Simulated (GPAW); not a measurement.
# Monolayer T-SnS2, strain +1 %: surface electronic structure

How far below the vacuum do the levels of monolayer T-SnS2, strain +1 % lie, and where along the normal do they sit? Spin–orbit coupling is left out of the bands unless a step names it.

Program: GPAW 26.7.0. Level of theory: DFT, PBEsol, PAW datasets of GPAW, plane waves, scalar-relativistic. Results are calculated unless marked as measured.

## Step 1: Starting point

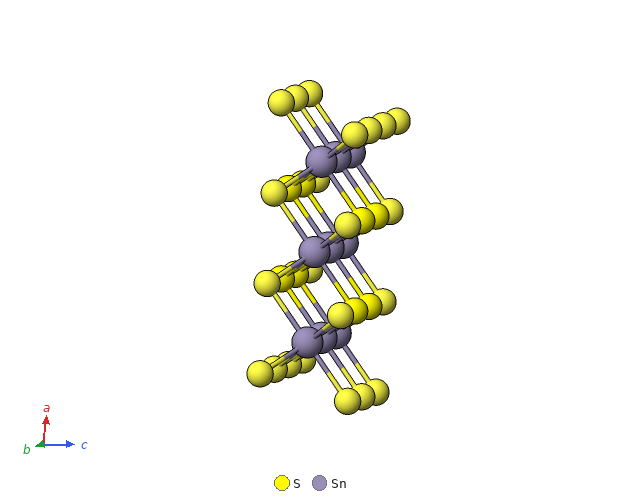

The cell as given, from the side, with the c axis across the page (sulfur yellow, tin purple). 2×2×1 cells are drawn. Some periodic images of atoms are drawn too.

The cell holds 3 atoms: 2 S and 1 Sn. Its edges and angles: a = 3.675 Å, b = 3.675 Å, c = 17.934 Å, α = 90.0°, β = 90.0°, γ = 120.0°. It derives from SnS2. How the cell was made: sheets cut from a layered crystal; 1 sheet; biaxial strain (%): 1. Regions: L1, 1 atom (1 S); L2, 1 atom (1 Sn); L3, 1 atom (1 S). Vacuum lies along c.

Structure file:

```xyz
3
Lattice="3.6754 0.0000 0.0000 -1.8377 3.1830 0.0000 0.0000 0.0000 17.9340" Properties=species:S:1:pos:R:3
S     0.0000    2.1220   10.4340
Sn    0.0000    0.0000    8.9670
S     1.8377    1.0610    7.5000
```

## Step 2: Relaxing the atoms

The cut or typed positions aren't at rest, and spectra shift with geometry, so the relaxation comes first.

The input, run.py:

```python
import json
import numpy as np
from ase import Atoms
from ase.parallel import paropen
from gpaw import GPAW, PW, FermiDirac, Mixer, MixerDif, setup_paths
from ase.constraints import FixAtoms
from ase.optimize import BFGS

setup_paths.insert(0, '.')
atoms = Atoms(['S', 'Sn', 'S'],
              cell=[[3.67539, 0.0, 0.0], [-1.837695, 3.182981, 0.0], [0.0, 0.0, 17.934]],
              scaled_positions=[[0.333333, 0.666667, 0.5818], [0.0, 0.0, 0.5], [0.666667, 0.333333, 0.4182]],
              pbc=(True, True, True))
params = dict(mode=PW(420),
              xc='PBEsol',
              kpts={'size': (6, 6, 1), 'gamma': True},
              occupations=FermiDirac(0.02),
              nbands=-8,
              maxiter=200,
              txt='gs.txt',
              mixer=Mixer(0.05, 8, 80))
atoms.calc = calc = GPAW(**params)
opt = BFGS(atoms, trajectory='relax.traj', logfile='relax.log')
done = opt.run(fmax=0.03, steps=45)
atoms.get_potential_energy()
ef = calc.get_fermi_level()
nk, ns = len(calc.get_ibz_k_points()), calc.get_number_of_spins()
out = dict(free=atoms.get_potential_energy(force_consistent=True), ef=ef, nel=calc.get_number_of_electrons(), cell=atoms.cell[:], frac=atoms.get_scaled_positions(wrap=False),
           eig=[[calc.get_eigenvalues(k, s) for k in range(nk)] for s in range(ns)], forces=atoms.get_forces(apply_constraint=False), done=bool(done))
out['v'] = calc.get_electrostatic_potential().mean(axis=(0, 1))
with paropen('out.json', 'w') as f:
    json.dump(out, f, default=lambda a: a.tolist())
```

Started as:

```bash
> gpaw-setup -f PBEsol S > setup.log
> gpaw-setup -f PBEsol Sn > setup.log
> OMP_NUM_THREADS=1 mpirun -n 2 gpaw python run.py > run.log
```

Numbers of over 12 decimals in the logs are rounded to 6 here.

Output:

```text
__  _  _
 | _ |_)|_||  |
 |__||  | ||/\| - 26.7.0

units:  Angstrom and eV
cores:  2
OpenMP: True

Versions:

Paths:
        _gpaw.cpython-312-x86_64-linux-gnu.so

Git-hashes:

OMP_NUM_THREADS: 1

Environment variables:
  GPAW_CPUPY:          False
  GPAW_DEBUG:          False
  GPAW_MPI_BACKEND:    cgpaw
  GPAW_MPI_OPTIONS:    None
  GPAW_NO_C_EXTENSION: False
  GPAW_NO_GPU_MPI:     False
  GPAW_TRACE:          False
  GPAW_USE_GPUS:       False

Input parameters:
  mode=PW(ecut=420.0),
  kpts=MonkhorstPack(size=(6, 6, 1), gamma=True),
  maxiter=200,
  mixer=Pulay(name='pulay', nmaxold=8, beta=0.05, weight=80, sigma=0.015, g_ss=None),
  nbands=-8,
  occupations=Occupations(name='fermi-dirac', width=0.02, fixmagmom=False),
  xc=XC(name='PBEsol')

Diagonalizing LCAO Hamiltonian
Converting LCAO to pw mode

        S

       Sn
            S

Atoms  # Å, Bohr magnetons
|   | symbol |         x |        y |         z |    initial magnetic moments |
|---|--------|-----------|----------|-----------|-----------------------------|
| 0 |      S | -0.000002 | 2.121988 | 10.434001 | ( 0.0000,  0.0000,  0.0000) |
| 1 |     Sn |  0.000000 | 0.000000 |  8.967000 | ( 0.0000,  0.0000,  0.0000) |
| 2 |      S |  1.837697 | 1.060993 |  7.499999 | ( 0.0000,  0.0000,  0.0000) |

Unit cell  # Å
| periodic |         x |        y |         z |   lengths |     angles |
|----------|-----------|----------|-----------|-----------|------------|
|      yes |  3.675390 | 0.000000 |  0.000000 |  3.675390 |  90.000000 |
|      yes | -1.837695 | 3.182981 |  0.000000 |  3.675390 |  90.000000 |
|      yes |  0.000000 | 0.000000 | 17.934000 | 17.934000 | 120.000001 |

Number of symmetries: 2
Symmetry operations  # r_c * U_cc + t_c -> r_c
|   | kind |            matrix            |
|---|------|------------------------------|
| 0 |  E   |  1, 0, 0,  0, 1, 0,  0, 0, 1 |
| 1 |  i   | -1, 0, 0,  0,-1, 0,  0, 0,-1 |

BZ-sampling:
  Number of BZ points: 36
  Number of IBZ points: 20

  Monkhorst-Pack size: [6, 6, 1]
  Monkhorst-Pack shift: [0.083333, 0.083333, 0.0]

K-points  # in reciprocal-cell coordinates
|     |                                coordinates |     weight |
|-----|--------------------------------------------|------------|
|   0 | (  0.00000000,   0.00000000,   0.00000000) | 0.02777778 |
|   1 | (  0.00000000,   0.16666667,   0.00000000) | 0.05555556 |
|   2 | (  0.00000000,   0.33333333,   0.00000000) | 0.05555556 |
|   3 | (  0.00000000,   0.50000000,   0.00000000) | 0.02777778 |
|   4 | (  0.16666667,  -0.33333333,   0.00000000) | 0.05555556 |
|   5 | (  0.16666667,  -0.16666667,   0.00000000) | 0.05555556 |
|   6 | (  0.16666667,   0.00000000,   0.00000000) | 0.05555556 |
|   7 | (  0.16666667,   0.16666667,   0.00000000) | 0.05555556 |
|   8 | (  0.16666667,   0.33333333,   0.00000000) | 0.05555556 |
|   9 | (  0.16666667,   0.50000000,   0.00000000) | 0.05555556 |
| ... |                                            |            |
|  19 | (  0.50000000,   0.50000000,   0.00000000) | 0.02777778 |

Plane wave coefficients: 4128
Cutoff: 420.0 eV

Spin-components: 1 (collinear spins)
Bands:           21
Projectors:      16
Spin-degeneracy: 2
Datatype:        complex128

  Storage: CPU
  Wave functions: 27_652_800 bytes (13_826_400 per core)
  Projectors: 30_286_400 bytes (15_143_200 per core)

Parallelization:
  kpt:    2
  domain: 1
  band:   1

Density:
  Valence electrons: 26.0
  Components: 1
  Grid points: [18 18 90]
  Charge: 0.0  # |e|

Potential:
  Grid points: [18 18 90]

species:
  S:
    name:    Sulfur
    Z:       16.0
    valence: 6
    core:    10
    charge:  0.0  # [|e|]
    compensation charges:
      type: gauss
      rc: 0.24  # [Å]
      lmax: 2
    cutoffs:
      filter: 1.77  # [Å]
      core: 1.66  # [Å]
    projectors
    | kind |    occ | energy [eV] | rcut [Å] |
    |------|--------|-------------|----------|
    |   3s |  2.000 |     -17.192 |    0.974 |
    |   3p |  4.000 |      -6.978 |    0.979 |
    |    s |        |      10.020 |    0.974 |
    |    p |        |      20.234 |    0.979 |
    |    d |        |       0.000 |    0.900 |

    Using partial waves for S as LCAO basis

  Sn:
    name:    Tin
    Z:       50.0
    valence: 14
    core:    36
    charge:  0.0  # [|e|]
    compensation charges:
      type: gauss
      rc: 0.38  # [Å]
      lmax: 2
    cutoffs:
      filter: 2.23  # [Å]
      core: 2.35  # [Å]
    projectors
    | kind |    occ | energy [eV] | rcut [Å] |
    |------|--------|-------------|----------|
    |   5s |  2.000 |     -10.584 |    1.201 |
    |   5p |  2.000 |      -3.711 |    1.270 |
    |   4d | 10.000 |     -25.798 |    1.185 |
    |    s |        |      16.628 |    1.201 |
    |    p |        |      23.501 |    1.270 |
    |    d |        |       1.413 |    1.185 |

    Using partial waves for Sn as LCAO basis

Reference energy: -189616.302005  # eV

eigensolver:
  PPCG
  Converge bands: occupied
  niter=2

density mixing:
  Pulay-Mixer
  Linear mixing parameters: 0.05
  Old densities: 8
  Fourier metric: weight=80, sigma=0.015

occupation numbers:
  Fermi-Dirac:
    width: 0.0200  # eV

poisson solver:
  ecut: 3360.0  # eV

xc functional:
  name: PBEsol with 2 nearest neighbor stencil

Initialization done in: 3.025 s

convergence criteria:
- Maximum [total energy] change in last 3 cyles: 0.0005 eV / valence electron
- Maximum integral of absolute [dens]ity change: 0.0001 electrons / valence electron
- Maximum integral of absolute [eigenst]ate change: 4e-08 eV^2 / valence electron
maximum number of iterations: 200

SCF iterations
|iter     |     time |      energy | eigst |  dens |
|---------|----------|-------------|-------|-------|
|iter:   1|          |  -14.770093 | +0.14 |       |
|iter:   2|          |  -14.691901 | -1.53 | -1.16 |
|iter:   3|          |  -14.378479 | -1.87 | -1.20 |
|iter:   4|          |  -14.352015 | -2.47 | -1.45 |
|iter:   5|          |  -14.335234 | -2.56 | -1.59 |
|iter:   6|          |  -14.344201 | -2.72 | -1.93 |
|iter:   7|          |  -14.331021 | -3.10 | -2.06 |
|iter:   8|          |  -14.331083 | -4.63 | -3.00 |
|iter:   9|          |  -14.331082c| -5.38 | -3.07 |
|iter:  10|          |  -14.331070c| -5.69 | -3.42 |
|iter:  11|          |  -14.331074c| -6.46 | -3.79 |
|iter:  12|          |  -14.331075c| -7.45c| -4.23c|

Converged in 12 steps
SCF loop duration: 17.157 s (1.430 s/step)
Energy contributions relative to reference atoms: (reference = -189616.302005)

Energy contributions:
  Kinetic:          18.210592
  Coulomb:         -17.109202
  Zero:              0.063244
  External:          0.000000
  Xc:              -15.495709
  Entropy:          -0.000000
  Spinorbit:         0.000000
  ----------------------------
  Free energy:     -14.331075
  Extrapolated:    -14.331075

dipole moment: (-6.121009, -10.601899, 0.000014)  # |e|*Ang

Fermi level: -2.201
Eigenvalues  # (at kpt = [0.000, 0.000, 0.000])
| band index |      eig [eV] | occ [0-2] |
|------------|---------------|-----------|
|          0 |       -23.843 |     2.000 |
|        ... |               |           |
|          5 |       -16.603 |     2.000 |
|          6 |       -14.805 |     2.000 |
|          7 |        -8.029 |     2.000 |
|          8 |        -3.962 |     2.000 |
|          9 |        -3.678 |     2.000 |
|         10 |        -3.678 |     2.000 |
|         11 |        -3.282 |     2.000 |
|         12 |        -3.282 |     2.000 |
|         13 |        -0.802 |     0.000 |
|         14 |         0.504 |     0.000 |
|         15 |         2.170 |     0.000 |
|         16 |         2.170 |     0.000 |
|         17 |         3.237 |     0.000 |
|         18 |         3.398 |     0.000 |
|         19 |         4.288 |     0.000 |
|         20 |         5.581 |     0.000 |

Gap: 1.548 eV
Transition (v -> c):
  (s=0, k=5, n=12, [0.17, -0.17, 0.00]) -> (s=0, k=16, n=13, [0.50, 0.00, 0.00])
Direct/indirect transitions are different
Direct gap: 1.792 eV
Transition at: (s=0, k=16, n=12, [0.50, 0.00, 0.00])

Forces  # eV/Ang
|        x |        y |        z |
|----------|----------|----------|
|  0.00000 |  0.00006 | -0.05724 |  # S    0
|  0.00000 |  0.00000 |  0.00000 |  # Sn   1
| -0.00000 | -0.00006 |  0.05724 |  # S    2

Force computation time: 0.136  # s

        S

       Sn
            S

Atoms  # Å, Bohr magnetons
|   | symbol |         x |        y |         z |    initial magnetic moments |
|---|--------|-----------|----------|-----------|-----------------------------|
| 0 |      S | -0.000002 | 2.121989 | 10.433183 | ( 0.0000,  0.0000,  0.0000) |
| 1 |     Sn |  0.000000 | 0.000000 |  8.967000 | ( 0.0000,  0.0000,  0.0000) |
| 2 |      S |  1.837697 | 1.060992 |  7.500817 | ( 0.0000,  0.0000,  0.0000) |

Unit cell  # Å
| periodic |         x |        y |         z |   lengths |     angles |
|----------|-----------|----------|-----------|-----------|------------|
|      yes |  3.675390 | 0.000000 |  0.000000 |  3.675390 |  90.000000 |
|      yes | -1.837695 | 3.182981 |  0.000000 |  3.675390 |  90.000000 |
|      yes |  0.000000 | 0.000000 | 17.934000 | 17.934000 | 120.000001 |

Initialization done in: 0.372 s

convergence criteria:
- Maximum [total energy] change in last 3 cyles: 0.0005 eV / valence electron
- Maximum integral of absolute [dens]ity change: 0.0001 electrons / valence electron
- Maximum integral of absolute [eigenst]ate change: 4e-08 eV^2 / valence electron
maximum number of iterations: 200

SCF iterations
|iter     |     time |      energy | eigst |  dens |
|---------|----------|-------------|-------|-------|
|iter:   1|          |  -14.331216c| -5.42 |       |
|iter:   2|          |  -14.331208c| -7.18 | -3.55 |
|iter:   3|          |  -14.331183c| -5.83 | -3.63 |
|iter:   4|          |  -14.331182c| -7.74c| -4.06c|

Converged in 4 steps
SCF loop duration: 6.036 s (1.509 s/step)
Energy contributions relative to reference atoms: (reference = -189616.302005)

Energy contributions:
  Kinetic:          18.253046
  Coulomb:         -17.128103
  Zero:              0.059859
  External:          0.000000
  Xc:              -15.515984
  Entropy:          -0.000000
  Spinorbit:         0.000000
  ----------------------------
  Free energy:     -14.331182
  Extrapolated:    -14.331182

dipole moment: (-6.121538, -10.602815, -0.008454)  # |e|*Ang

Fermi level: -2.201
Eigenvalues  # (at kpt = [0.000, 0.000, 0.000])
| band index |      eig [eV] | occ [0-2] |
|------------|---------------|-----------|
|          0 |       -23.837 |     2.000 |
|        ... |               |           |
|          5 |       -16.597 |     2.000 |
|          6 |       -14.797 |     2.000 |
|          7 |        -8.019 |     2.000 |
|          8 |        -3.953 |     2.000 |
|          9 |        -3.672 |     2.000 |
|         10 |        -3.672 |     2.000 |
|         11 |        -3.275 |     2.000 |
|         12 |        -3.275 |     2.000 |
|         13 |        -0.794 |     0.000 |
|         14 |         0.510 |     0.000 |
|         15 |         2.177 |     0.000 |
|         16 |         2.177 |     0.000 |
|         17 |         3.234 |     0.000 |
|         18 |         3.397 |     0.000 |
|         19 |         4.284 |     0.000 |
|         20 |         5.528 |     0.000 |

Gap: 1.550 eV
Transition (v -> c):
  (s=0, k=5, n=12, [0.17, -0.17, 0.00]) -> (s=0, k=3, n=13, [0.00, 0.50, 0.00])
Direct/indirect transitions are different
Direct gap: 1.793 eV
Transition at: (s=0, k=3, n=12, [0.00, 0.50, 0.00])

Forces  # eV/Ang
|        x |        y |        z |
|----------|----------|----------|
|  0.00001 | -0.00002 | -0.04777 |  # S    0
|  0.00000 |  0.00000 |  0.00000 |  # Sn   1
| -0.00001 |  0.00002 |  0.04777 |  # S    2

Force computation time: 0.140  # s

        S

       Sn
            S

Atoms  # Å, Bohr magnetons
|   | symbol |         x |         y |         z |    initial magnetic moments |
|---|--------|-----------|-----------|-----------|-----------------------------|
| 0 |      S | -0.000001 |  2.121988 | 10.429057 | ( 0.0000,  0.0000,  0.0000) |
| 1 |     Sn |  0.000000 | -0.000000 |  8.967000 | ( 0.0000,  0.0000,  0.0000) |
| 2 |      S |  1.837696 |  1.060993 |  7.504943 | ( 0.0000,  0.0000,  0.0000) |

Unit cell  # Å
| periodic |         x |        y |         z |   lengths |     angles |
|----------|-----------|----------|-----------|-----------|------------|
|      yes |  3.675390 | 0.000000 |  0.000000 |  3.675390 |  90.000000 |
|      yes | -1.837695 | 3.182981 |  0.000000 |  3.675390 |  90.000000 |
|      yes |  0.000000 | 0.000000 | 17.934000 | 17.934000 | 120.000001 |

Initialization done in: 0.369 s

convergence criteria:
- Maximum [total energy] change in last 3 cyles: 0.0005 eV / valence electron
- Maximum integral of absolute [dens]ity change: 0.0001 electrons / valence electron
- Maximum integral of absolute [eigenst]ate change: 4e-08 eV^2 / valence electron
maximum number of iterations: 200

SCF iterations
|iter     |     time |      energy | eigst |  dens |
|---------|----------|-------------|-------|-------|
|iter:   1|          |  -14.332373c| -4.15 |       |
|iter:   2|          |  -14.332174c| -5.83 | -2.89 |
|iter:   3|          |  -14.331607c| -4.52 | -2.97 |
|iter:   4|          |  -14.331589c| -6.38 | -3.37 |
|iter:   5|          |  -14.331486c| -5.75 | -3.50 |
|iter:   6|          |  -14.331481c| -6.30 | -3.65 |
|iter:   7|          |  -14.331479c| -6.96 | -3.86 |
|iter:   8|          |  -14.331478c| -7.40 | -4.17c|
|iter:   9|          |  -14.331478c| -8.10c| -4.92c|

Converged in 9 steps
SCF loop duration: 13.557 s (1.506 s/step)
Energy contributions relative to reference atoms: (reference = -189616.302005)

Energy contributions:
  Kinetic:          18.568094
  Coulomb:         -17.382533
  Zero:              0.058099
  External:          0.000000
  Xc:              -15.575138
  Entropy:          -0.000000
  Spinorbit:         0.000000
  ----------------------------
  Free energy:     -14.331478
  Extrapolated:    -14.331478

dipole moment: (-6.120451, -10.600931, -0.000091)  # |e|*Ang

Fermi level: -2.201
Eigenvalues  # (at kpt = [0.000, 0.000, 0.000])
| band index |      eig [eV] | occ [0-2] |
|------------|---------------|-----------|
|          0 |       -23.847 |     2.000 |
|        ... |               |           |
|          5 |       -16.623 |     2.000 |
|          6 |       -14.810 |     2.000 |
|          7 |        -8.016 |     2.000 |
|          8 |        -3.953 |     2.000 |
|          9 |        -3.694 |     2.000 |
|         10 |        -3.694 |     2.000 |
|         11 |        -3.295 |     2.000 |
|         12 |        -3.295 |     2.000 |
|         13 |        -0.799 |     0.000 |
|         14 |         0.492 |     0.000 |
|         15 |         2.162 |     0.000 |
|         16 |         2.162 |     0.000 |
|         17 |         3.236 |     0.000 |
|         18 |         3.396 |     0.000 |
|         19 |         4.286 |     0.000 |
|         20 |         5.527 |     0.000 |

Gap: 1.563 eV
Transition (v -> c):
  (s=0, k=5, n=12, [0.17, -0.17, 0.00]) -> (s=0, k=16, n=13, [0.50, 0.00, 0.00])
Direct/indirect transitions are different
Direct gap: 1.803 eV
Transition at: (s=0, k=16, n=12, [0.50, 0.00, 0.00])

Forces  # eV/Ang
|        x |        y |        z |
|----------|----------|----------|
|  0.00001 | -0.00000 | -0.01381 |  # S    0
|  0.00000 |  0.00000 |  0.00000 |  # Sn   1
| -0.00001 |  0.00000 |  0.01381 |  # S    2

Force computation time: 0.123  # s
```

It took 43 s on 2 MPI ranks of Intel Xeon at 2.80GHz (Skylake/Cascade Lake), shared host; 83 s of CPU time.

Hardly anything moved in the relaxation; the energy changed by under 0.2 meV an atom.

Numbers from this step:

| Quantity | Value |
| --- | --- |
| free energy | -14.33 eV |
| Fermi energy | -2.201 eV |
| gap on the k-mesh | 1.563 eV |
| ionisation potential, upper face | 6.822 eV |
| upper vacuum level less the lowest empty level (Kohn–Sham affinity) | 5.259 eV |
| ionisation potential, lower face | 6.822 eV |

[end of part 1 of 2]

[Logs are printed without paths, hosts, clocks, repeated set-up lines and the standing remarks that a program may print on its own settings, such as how far it seeks lower states.]

[Hosts, paths, dates, database ids (printed as entryN), source tags and the programs' standing remarks are cut or masked in the printed files.]

[Maps of the electrostatic potential energy from the unnamed code leave out the sawtooth potential of an applied field or a dipole correction, so their vacuum need not be flat; work functions include it.]
